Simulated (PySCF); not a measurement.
# SrAs (quartet): changing the method, part 3 of 3

PySCF 2.14.0; each run moves one setting of the base script, with the edits that it forces. The steps go on from the part before.

## Step 4: O3lyp

Edit 2 changes functional: lc_wpbe → o3lyp.

The input, input.py:

```python
from pyscf import gto, dft
from pyscf.geomopt.geometric_solver import optimize

mol = gto.M(
    atom='Sr 0 0 0; As 0 0 2.885',
    basis='crenbl',
    ecp={'Sr': 'crenbl', 'As': 'crenbl'},
    charge=0,
    spin=3,
    verbose=4,
)
mf = dft.UKS(mol, xc='o3lyp')
mf.kernel()
g = mf.nuc_grad_method()
g.grid_response = True
mol_eq = optimize(g.as_scanner(), maxsteps=30)
print('optimised geometry (angstrom)')
print(mol_eq.tostring('raw'))
print('orbital energies (hartree):', [e[max(0, n-3):n+3].round(4) for e, n in zip(mf.mo_energy, mol.nelec)])
```

On the command line:

```console
$ OMP_NUM_THREADS=1 python input.py
```

Output:

```text
[... 37 set-up lines left out, the same as in an earlier log ...]
XC functionals = o3lyp
    W.-M. Hoe, A. J. Cohen, and N. C. Handy.,  Chem. Phys. Lett. 341, 319–328 (2001)
    A. J. Cohen and N. C. Handy.,  Mol. Phys. 99, 607 (2001)
[... 11 set-up lines left out, the same as in an earlier log ...]
init E= -134.113406314141
[... the frontier-level lines of each cycle are left out ...]

cycle= 1 E= -145.043716330834  delta_E= -10.9  |g|= 0.439  |ddm|= 6.55
cycle= 2 E= -144.852222000057  delta_E= 0.191  |g|= 0.506  |ddm|= 2.21

cycle= 3 E= -145.10395446026  delta_E= -0.252  |g|= 0.131  |ddm|= 1.89
cycle= 4 E= -145.131047763813  delta_E= -0.0271  |g|= 0.0392  |ddm|= 0.94
cycle= 5 E= -145.134108320453  delta_E= -0.00306  |g|= 0.00447  |ddm|= 0.22
cycle= 6 E= -145.13421599041  delta_E= -0.000108  |g|= 0.00275  |ddm|= 0.0851
cycle= 7 E= -145.134229105324  delta_E= -1.31e-05  |g|= 0.000631  |ddm|= 0.0183
cycle= 8 E= -145.134229812692  delta_E= -7.07e-07  |g|= 0.000118  |ddm|= 0.0057
cycle= 9 E= -145.134229841669  delta_E= -2.9e-08  |g|= 1.67e-05  |ddm|= 0.000713
cycle= 10 E= -145.134229842182  delta_E= -5.13e-10  |g|= 2.07e-06  |ddm|= 0.000106
Extra cycle  E= -145.134229842179  delta_E= 3.41e-12  |g|= 2.62e-06  |ddm|= 2.47e-05
converged SCF energy = -145.134229842179  <S^2> = 3.7569708  2S+1 = 4.0034839
Create scanner for <class 'pyscf.grad.uks.Gradients'>
Create scanner for <class 'pyscf.dft.uks.UKS'>
input.py

Current date and time:

#|     Arguments passed to driver run_optimizer():      |#
logIni                    <dir>
maxiter                   30
----------------------------------------------------------
Custom engine selected.
Bonds will be generated from interatomic distances less than 1.20 times sum of covalent radii
6 internal coordinates being used (instead of 6 Cartesians)
Internal coordinate system (atoms numbered from 1):
Distance 1-2
Translation-X 1-2
Translation-Y 1-2
Translation-Z 1-2
Rotation-A 1-2
Rotation-B 1-2
Rotation-C 1-2
> ===== Optimization Info: ====
> Job type: Energy minimization
> Maximum number of optimization cycles: 30
> Initial / maximum trust radius (Angstrom): 0.100 / 0.300
> Convergence Criteria:
> Will converge when all 5 criteria are reached:
>  |Delta-E| < 1.00e-06
>  RMS-Grad  < 3.00e-04
>  Max-Grad  < 4.50e-04
>  RMS-Disp  < 1.20e-03
>  Max-Disp  < 1.80e-03
> === End Optimization Info ===

Geometry optimization cycle 1
Cartesian coordinates (Angstrom)
 Atom        New coordinates             dX        dY        dZ
  Sr   0.000000   0.000000   0.000000    0.000000  0.000000  0.000000
  As   0.000000   0.000000   2.885000    0.000000  0.000000  0.000000

WARN: Mole.unit (angstrom) is changed to Bohr

New geometry
   1 Sr     0.000000000000   0.000000000000   0.000000000000 AA    0.000000000000   0.000000000000   0.000000000000 Bohr
   2 As     0.000000000000   0.000000000000   2.885000000000 AA    0.000000000000   0.000000000000   5.451859869370 Bohr

******** <class 'pyscf.scf.hf.UKS_Scanner'> ********
method = UKS_Scanner
initial guess = minao
damping factor = 0
level_shift factor = 0
DIIS = <class 'pyscf.scf.diis.CDIIS'>
diis_start_cycle = 1
diis_space = 8
diis_damp = 0
SCF conv_tol = 1e-09
SCF conv_tol_grad = None
SCF max_cycles = 50
direct_scf = True
direct_scf_tol = 1e-13
number electrons alpha = 14  beta = 11
XC library pyscf.dft.libxc version 7.0.0
    S. Lehtola, C. Steigemann, M. J.T. Oliveira, and M. A.L. Marques.,  SoftwareX 7, 1–5 (2018)
XC functionals = o3lyp
    W.-M. Hoe, A. J. Cohen, and N. C. Handy.,  Chem. Phys. Lett. 341, 319–328 (2001)
    A. J. Cohen and N. C. Handy.,  Mol. Phys. 99, 607 (2001)
radial grids:
    Treutler-Ahlrichs [JCP 102, 346 (1995); DOI:10.1063/1.469408] (M4) radial grids

becke partition: Becke, JCP 88, 2547 (1988); DOI:10.1063/1.454033
pruning grids: <function nwchem_prune>
grids dens level: 3
symmetrized grids: False
atomic radii adjust function: <function treutler_atomic_radii_adjust>
small_rho_cutoff = 0
Set gradient conv threshold to 3.16228e-05
tot grids = 42336
init E= -145.134229842179
cycle= 1 E= -145.134229842162  delta_E= 1.64e-11  |g|= 4.1e-06  |ddm|= 3.36e-05
Extra cycle  E= -145.134229842121  delta_E= 4.1e-11  |g|= 6.67e-06  |ddm|= 5.32e-05
converged SCF energy = -145.134229842121  <S^2> = 3.7569707  2S+1 = 4.0034838

******** <class 'pyscf.grad.rhf.Gradients_Scanner'> for <class 'pyscf.scf.hf.UKS_Scanner'> ********
unit = Eh/Bohr
grid_response = True
--------------- UKS_Scanner gradients ---------------
         x                y                z
0 Sr    -0.0000000000    -0.0000000000     0.0484965501
1 As     0.0000000000     0.0000000000    -0.0484965501
----------------------------------------------
cycle 1: E = -145.134229842  dE = -145.134  norm(grad) = 0.0685845
Step    0 : Gradient = 4.850e-02/4.850e-02 (rms/max) Energy = -145.1342298421
Hessian Eigenvalues: 4.47520e-02 5.00000e-02 5.00000e-02 ... 5.00000e-02 5.00000e-02 5.00000e-02

Geometry optimization cycle 2
Cartesian coordinates (Angstrom)
 Atom        New coordinates             dX        dY        dZ
  Sr   0.000000   0.000000  -0.100000    0.000000  0.000000 -0.100000
  As  -0.000000  -0.000000   2.985000   -0.000000 -0.000000  0.100000
New geometry
   1 Sr     0.000000000000   0.000000000000  -0.100000000003 AA    0.000000000000   0.000000000000  -0.188972612463 Bohr
   2 As    -0.000000000000  -0.000000000000   2.985000000003 AA   -0.000000000000  -0.000000000000   5.640832481833 Bohr

******** <class 'pyscf.scf.hf.UKS_Scanner'> ********
method = UKS_Scanner
initial guess = minao
damping factor = 0
level_shift factor = 0
DIIS = <class 'pyscf.scf.diis.CDIIS'>
diis_start_cycle = 1
diis_space = 8
diis_damp = 0
SCF conv_tol = 1e-09
SCF conv_tol_grad = None
SCF max_cycles = 50
direct_scf = True
direct_scf_tol = 1e-13
number electrons alpha = 14  beta = 11
XC library pyscf.dft.libxc version 7.0.0
    S. Lehtola, C. Steigemann, M. J.T. Oliveira, and M. A.L. Marques.,  SoftwareX 7, 1–5 (2018)
XC functionals = o3lyp
    W.-M. Hoe, A. J. Cohen, and N. C. Handy.,  Chem. Phys. Lett. 341, 319–328 (2001)
    A. J. Cohen and N. C. Handy.,  Mol. Phys. 99, 607 (2001)
radial grids:
    Treutler-Ahlrichs [JCP 102, 346 (1995); DOI:10.1063/1.469408] (M4) radial grids

becke partition: Becke, JCP 88, 2547 (1988); DOI:10.1063/1.454033
pruning grids: <function nwchem_prune>
grids dens level: 3
symmetrized grids: False
atomic radii adjust function: <function treutler_atomic_radii_adjust>
small_rho_cutoff = 0
Set gradient conv threshold to 3.16228e-05
tot grids = 42336
init E= -145.153588520752
cycle= 1 E= -145.146424816744  delta_E= 0.00716  |g|= 0.0233  |ddm|= 0.181
cycle= 2 E= -145.145487025513  delta_E= 0.000938  |g|= 0.0338  |ddm|= 0.237
[... 182 lines left out ...]
grids dens level: 3
symmetrized grids: False
atomic radii adjust function: <function treutler_atomic_radii_adjust>
small_rho_cutoff = 0
Set gradient conv threshold to 3.16228e-05
tot grids = 42336
init E= -145.152486330026
cycle= 1 E= -145.153459594012  delta_E= -0.000973  |g|= 0.00354  |ddm|= 0.035
cycle= 2 E= -145.153443337947  delta_E= 1.63e-05  |g|= 0.0044  |ddm|= 0.0335
cycle= 3 E= -145.153471846055  delta_E= -2.85e-05  |g|= 0.00098  |ddm|= 0.0255
cycle= 4 E= -145.153473278718  delta_E= -1.43e-06  |g|= 0.00012  |ddm|= 0.00389
cycle= 5 E= -145.15347331438  delta_E= -3.57e-08  |g|= 3.99e-05  |ddm|= 0.000841
cycle= 6 E= -145.15347331704  delta_E= -2.66e-09  |g|= 1.29e-05  |ddm|= 0.000257
cycle= 7 E= -145.153473317238  delta_E= -1.98e-10  |g|= 1.14e-06  |ddm|= 5.6e-05
Extra cycle  E= -145.153473317235  delta_E= 2.76e-12  |g|= 1.62e-06  |ddm|= 1.21e-05
converged SCF energy = -145.153473317235  <S^2> = 3.7686199  2S+1 = 4.0092991

******** <class 'pyscf.grad.rhf.Gradients_Scanner'> for <class 'pyscf.scf.hf.UKS_Scanner'> ********
unit = Eh/Bohr
grid_response = True
--------------- UKS_Scanner gradients ---------------
         x                y                z
0 Sr     0.0000000000    -0.0000000000     0.0006721573
1 As    -0.0000000000     0.0000000000    -0.0006721573
----------------------------------------------
cycle 5: E = -145.153473317  dE = -0.000187161  norm(grad) = 0.000950574
Step    4 : Displace = 2.801e-02/2.801e-02 (rms/max) Trust = 2.828e-01 (+) Grad = 6.722e-04/6.722e-04 (rms/max) E (change) = -145.1534733172 (-1.872e-04) Quality = 1.198
Hessian Eigenvalues: 2.15255e-02 5.00000e-02 5.00000e-02 ... 5.00000e-02 5.00000e-02 5.00000e-02

Geometry optimization cycle 6
Cartesian coordinates (Angstrom)
 Atom        New coordinates             dX        dY        dZ
  Sr   0.000000   0.000000  -0.277424   -0.000000  0.000000 -0.008262
  As  -0.000000  -0.000000   3.162424    0.000000 -0.000000  0.008262
New geometry
   1 Sr     0.000000000000   0.000000000000  -0.277423654016 AA    0.000000000000   0.000000000000  -0.524254726567 Bohr
   2 As    -0.000000000000  -0.000000000000   3.162423654014 AA   -0.000000000000  -0.000000000000   5.976114595934 Bohr

******** <class 'pyscf.scf.hf.UKS_Scanner'> ********
method = UKS_Scanner
initial guess = minao
damping factor = 0
level_shift factor = 0
DIIS = <class 'pyscf.scf.diis.CDIIS'>
diis_start_cycle = 1
diis_space = 8
diis_damp = 0
SCF conv_tol = 1e-09
SCF conv_tol_grad = None
SCF max_cycles = 50
direct_scf = True
direct_scf_tol = 1e-13
number electrons alpha = 14  beta = 11
XC library pyscf.dft.libxc version 7.0.0
    S. Lehtola, C. Steigemann, M. J.T. Oliveira, and M. A.L. Marques.,  SoftwareX 7, 1–5 (2018)
XC functionals = o3lyp
    W.-M. Hoe, A. J. Cohen, and N. C. Handy.,  Chem. Phys. Lett. 341, 319–328 (2001)
    A. J. Cohen and N. C. Handy.,  Mol. Phys. 99, 607 (2001)
radial grids:
    Treutler-Ahlrichs [JCP 102, 346 (1995); DOI:10.1063/1.469408] (M4) radial grids

becke partition: Becke, JCP 88, 2547 (1988); DOI:10.1063/1.454033
pruning grids: <function nwchem_prune>
grids dens level: 3
symmetrized grids: False
atomic radii adjust function: <function treutler_atomic_radii_adjust>
small_rho_cutoff = 0
Set gradient conv threshold to 3.16228e-05
tot grids = 42336
init E= -145.153147194772
cycle= 1 E= -145.153483604797  delta_E= -0.000336  |g|= 0.00101  |ddm|= 0.0102
cycle= 2 E= -145.153482470313  delta_E= 1.13e-06  |g|= 0.0012  |ddm|= 0.00931
cycle= 3 E= -145.153484530923  delta_E= -2.06e-06  |g|= 0.000301  |ddm|= 0.00713
cycle= 4 E= -145.153484668767  delta_E= -1.38e-07  |g|= 3.71e-05  |ddm|= 0.0012
cycle= 5 E= -145.15348467219  delta_E= -3.42e-09  |g|= 1.24e-05  |ddm|= 0.000264
cycle= 6 E= -145.15348467244  delta_E= -2.5e-10  |g|= 3.76e-06  |ddm|= 7.8e-05
Extra cycle  E= -145.153484672415  delta_E= 2.51e-11  |g|= 4.83e-06  |ddm|= 3.94e-05
converged SCF energy = -145.153484672415  <S^2> = 3.7691435  2S+1 = 4.0095603

******** <class 'pyscf.grad.rhf.Gradients_Scanner'> for <class 'pyscf.scf.hf.UKS_Scanner'> ********
unit = Eh/Bohr
grid_response = True
--------------- UKS_Scanner gradients ---------------
         x                y                z
0 Sr    -0.0000000000    -0.0000000000     0.0000766831
1 As     0.0000000000     0.0000000000    -0.0000766831
----------------------------------------------
cycle 6: E = -145.153484672  dE = -1.13552e-05  norm(grad) = 0.000108446
Step    5 : Displace = 8.262e-03/8.262e-03 (rms/max) Trust = 3.000e-01 (+) Grad = 7.668e-05/7.668e-05 (rms/max) E (change) = -145.1534846724 (-1.136e-05) Quality = 1.082
Hessian Eigenvalues: 1.90698e-02 5.00000e-02 5.00000e-02 ... 5.00000e-02 5.00000e-02 5.00000e-02

Geometry optimization cycle 7
Cartesian coordinates (Angstrom)
 Atom        New coordinates             dX        dY        dZ
  Sr   0.000000   0.000000  -0.278488    0.000000  0.000000 -0.001064
  As  -0.000000  -0.000000   3.163488   -0.000000 -0.000000  0.001064
New geometry
   1 Sr     0.000000000000   0.000000000000  -0.278487612474 AA    0.000000000000   0.000000000000  -0.526265316660 Bohr
   2 As    -0.000000000000  -0.000000000000   3.163487612472 AA   -0.000000000000  -0.000000000000   5.978125186027 Bohr

******** <class 'pyscf.scf.hf.UKS_Scanner'> ********
method = UKS_Scanner
initial guess = minao
damping factor = 0
level_shift factor = 0
DIIS = <class 'pyscf.scf.diis.CDIIS'>
diis_start_cycle = 1
diis_space = 8
diis_damp = 0
SCF conv_tol = 1e-09
SCF conv_tol_grad = None
SCF max_cycles = 50
direct_scf = True
direct_scf_tol = 1e-13
number electrons alpha = 14  beta = 11
XC library pyscf.dft.libxc version 7.0.0
    S. Lehtola, C. Steigemann, M. J.T. Oliveira, and M. A.L. Marques.,  SoftwareX 7, 1–5 (2018)
XC functionals = o3lyp
    W.-M. Hoe, A. J. Cohen, and N. C. Handy.,  Chem. Phys. Lett. 341, 319–328 (2001)
    A. J. Cohen and N. C. Handy.,  Mol. Phys. 99, 607 (2001)
radial grids:
    Treutler-Ahlrichs [JCP 102, 346 (1995); DOI:10.1063/1.469408] (M4) radial grids

becke partition: Becke, JCP 88, 2547 (1988); DOI:10.1063/1.454033
pruning grids: <function nwchem_prune>
grids dens level: 3
symmetrized grids: False
atomic radii adjust function: <function treutler_atomic_radii_adjust>
small_rho_cutoff = 0
Set gradient conv threshold to 3.16228e-05
tot grids = 42336
init E= -145.153439707914
cycle= 1 E= -145.153484782385  delta_E= -4.51e-05  |g|= 0.000135  |ddm|= 0.00135
cycle= 2 E= -145.153484759374  delta_E= 2.3e-08  |g|= 0.000166  |ddm|= 0.0013
cycle= 3 E= -145.153484799935  delta_E= -4.06e-08  |g|= 3.86e-05  |ddm|= 0.000978
cycle= 4 E= -145.153484802175  delta_E= -2.24e-09  |g|= 4.95e-06  |ddm|= 0.000151
cycle= 5 E= -145.153484802235  delta_E= -5.99e-11  |g|= 1.61e-06  |ddm|= 3.45e-05
Extra cycle  E= -145.153484802236  delta_E= -1.08e-12  |g|= 1.51e-06  |ddm|= 9.9e-06
converged SCF energy = -145.153484802236  <S^2> = 3.7692115  2S+1 = 4.0095942

******** <class 'pyscf.grad.rhf.Gradients_Scanner'> for <class 'pyscf.scf.hf.UKS_Scanner'> ********
unit = Eh/Bohr
grid_response = True
--------------- UKS_Scanner gradients ---------------
         x                y                z
0 Sr    -0.0000000000    -0.0000000000     0.0000025601
1 As     0.0000000000     0.0000000000    -0.0000025601
----------------------------------------------
cycle 7: E = -145.153484802  dE = -1.29821e-07  norm(grad) = 3.6205e-06
Step    6 : Displace = 1.064e-03/1.064e-03 (rms/max) Trust = 3.000e-01 (=) Grad = 2.560e-06/2.560e-06 (rms/max) E (change) = -145.1534848022 (-1.298e-07) Quality = 0.842
Hessian Eigenvalues: 1.90698e-02 5.00000e-02 5.00000e-02 ... 5.00000e-02 5.00000e-02 5.00000e-02
Converged! =D

    #| If this code has benefited your research, please support us by citing: |#
    #| Wang, L.-P.; Song, C.C. (2016) "Geometry optimization made simple with |#
    #| translation and rotation coordinates", J. Chem, Phys. 144, 214108.     |#
    #|                                     |#
optimised geometry (angstrom)
Sr          0.00000000        0.00000000       -0.27848761
As         -0.00000000       -0.00000000        3.16348761
orbital energies (hartree): [array([-0.2018, -0.2018, -0.1286, -0.0405, -0.0405, -0.0183]), array([-0.8998, -0.4682, -0.1635, -0.1015, -0.1015, -0.0834])]
```

Wall time 21 s (1 thread of Arm Neoverse V1, shared host).

This run: at the starting geometry E(SCF) = -145.134230 Eh, 10 cycles, ⟨S²⟩ = 3.757, optimised bond 3.442 Å in 7 steps; the optimisation lowers the energy by 0.524 eV.

The steps of the relaxation:

```csv
step,energy from step 1 (hartree)
1,0.000000
2,-0.012979
3,-0.017867
4,-0.019056
5,-0.019243
6,-0.019255
7,-0.019255
```

The bond:

```csv
bond,before (Å),after (Å),change (Å)
Sr1–As2,2.885,3.442,+0.557
```

## Step 5: All runs together

This closing draws on all 3 parts.

```csv
run,E(SCF) (hartree),from base (eV),cycles,"gap, α spin (eV)",after the SCF
base,-145.218922,0,12,5.91,"bond 3.312 Å, -0.395 eV"
revpbe,-145.276535,not comparable,10,1.90,"bond 3.436 Å, -0.528 eV"
o3lyp,-145.134230,not comparable,10,2.40,"bond 3.442 Å, -0.524 eV"
```

SCF columns refer to the geometry typed in the script.

Wall time on 1 thread of Arm Neoverse V1, shared host, start-up included: base 26 s; revpbe 19 s; o3lyp 21 s.

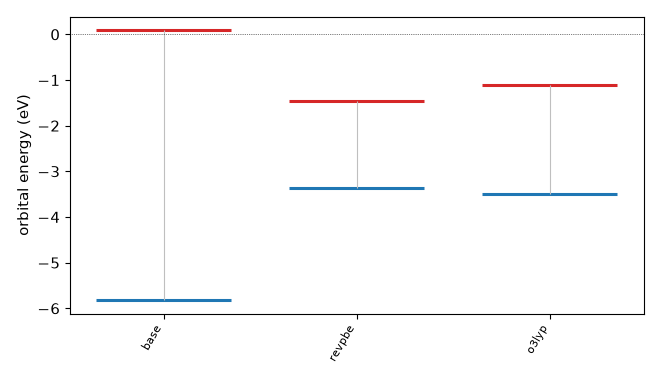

Highest filled (blue) and lowest empty (red) level of each run. Open-shell runs show the α spin alone.

The α-spin gap between the frontier levels is 1.9 eV with revpbe (0 % exact exchange) and 2.4 eV with o3lyp (12 %). A lower total energy from another functional means nothing by itself.
